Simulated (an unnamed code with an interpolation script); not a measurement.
# Density of states of SnO₂: LDA and G₀W₀

SnO₂, orthorhombic, space group Pbcn (No. 60), a = 4.735 Å, b = 5.751 Å and c = 5.247 Å. LDA levels and G₀W₀ quasiparticle levels, both computed with an electronic-structure code and interpolated to a dense mesh through Wannier functions; each level is drawn as a Gaussian (σ = 0.29 eV), and only the bands next to the gap are shown, the empty ones as far up as the interpolation can be trusted.

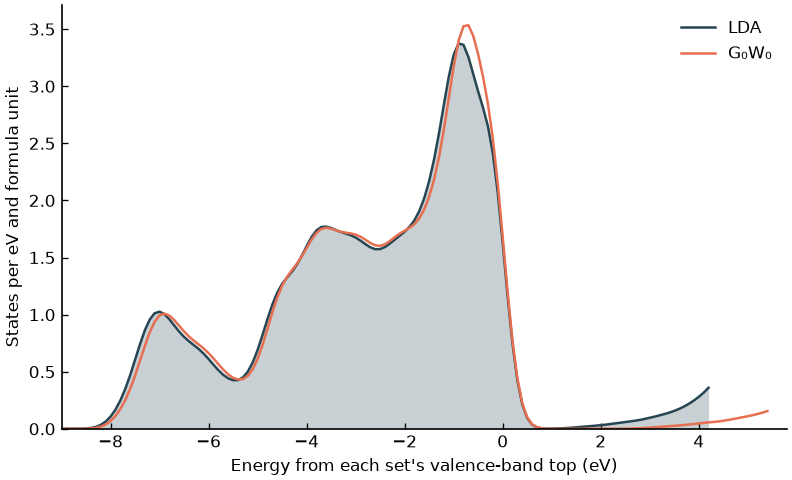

The quasiparticle correction widens the gap from 1.22 to 2.80 eV. The filled bands in the plot are 7.91 eV wide in LDA and 7.84 eV in G₀W₀. With larger bases and denser meshes the G₀W₀ gap would still shift a little. It also depends on the LDA levels that it starts from.

Wall times in the study that this comes from, which may hold more runs than are used here (LDA, SnO2, 12 atoms, k-mesh 4×4×4, cutoff 420 eV), all on 1 × NVIDIA GB200 (shared by up to 2 runs) with 16 threads of Arm Neoverse V2, shared host:

| run | empty bands | screening cutoff | frequencies | wall time |
| --- | --- | --- | --- | --- |
| SCF and Wannier overlaps | – | – | – | 28 s |
| G0W0 | 1058 | 220 eV | contour deformation | 5.5 min |
